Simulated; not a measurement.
# Neighbours in Li₃BrO, shell by shell

Li₃BrO in the cubic space group Pm3̄m; a = 3.936 Å. This is the relaxed structure, by PBEsol.

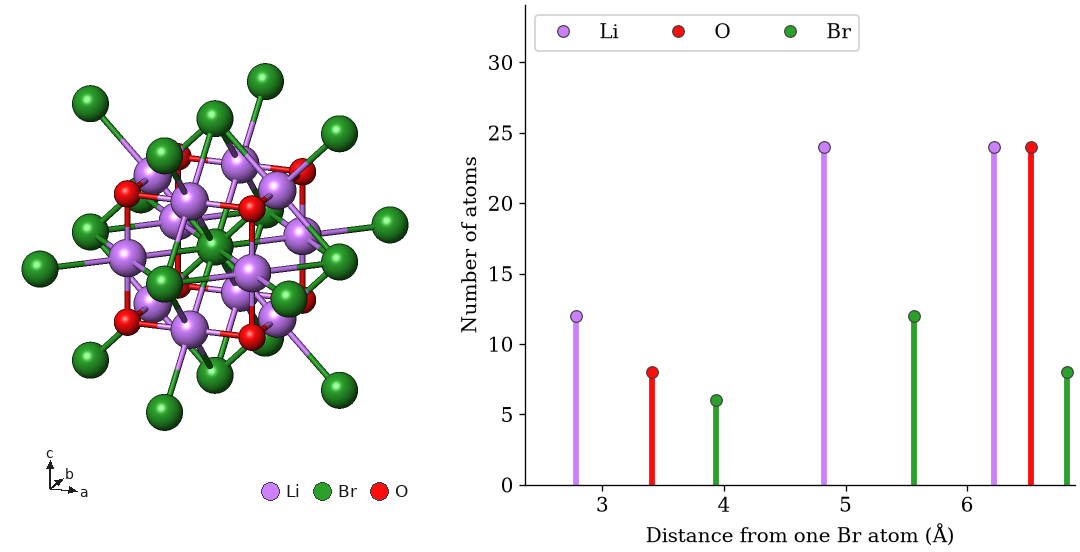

Counting outward from one Br, the atoms come in shells: 12 Li at 2.78 Å, 8 O at 3.41 Å, 6 Br at 3.94 Å and 24 Li at 4.82 Å. These are the distances at which a pair distribution function of the crystal peaks. The nearest other Br atoms lie 3.94 Å away, 1.41 times as far as the first shell.

| distance (Å) | element | atoms |
| --- | --- | --- |
| 2.783 | Li | 12 |
| 3.409 | O | 8 |
| 3.936 | Br | 6 |
| 4.821 | Li | 24 |
| 5.566 | Br | 12 |
| 6.224 | Li | 24 |
| 6.527 | O | 24 |
| 6.818 | Br | 8 |

Measured cost: 1.9 s on 4 threads of Arm Neoverse V1, shared host (cell relaxation, PBEsol, Li3BrO, 5 atoms, k-mesh 8×8×8, cutoff 420 eV).
